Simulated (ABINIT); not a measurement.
# Electron bands of KF

Carobbiite (KF) in the cubic space group Fm3̄m, with a = 5.344 Å. These bands were taken from an LDA calculation by ABINIT (a plane-wave cutoff of 980 eV). Dots are the computed points. Zero is the top of the valence band.

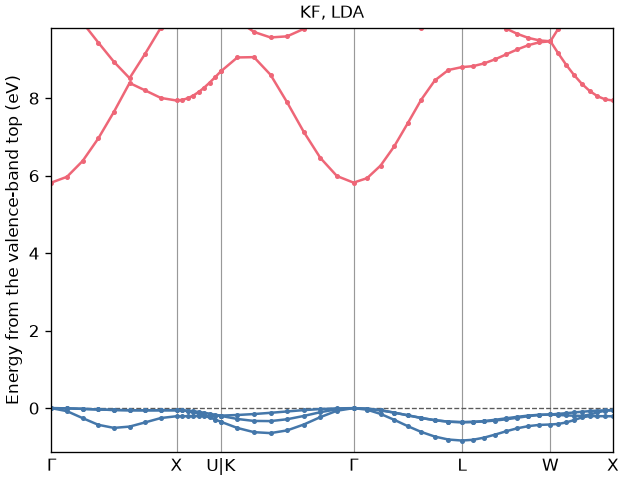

**Where on the path does the valence band peak?** At Γ.

**Where is the bottom of the conduction band?** At Γ.

**Is the gap on this path direct, and how large is it?** Direct, 5.82 eV.

LDA as a rule gives too small a gap, so the measured one is probably larger.

Measured cost of this study's runs, whether or not they are used above (ABINIT, LDA, KF, 2 atoms, cutoff 36 Ha), all on 4 MPI ranks of Arm Neoverse V1, shared host:

| run | k-mesh | wall time |
| --- | --- | --- |
| SCF | 6×6×6 | 7.1 s |
| bands | – | 11 s |

Each time is that of one step. Some steps read the files of earlier runs, which need not all be listed here.
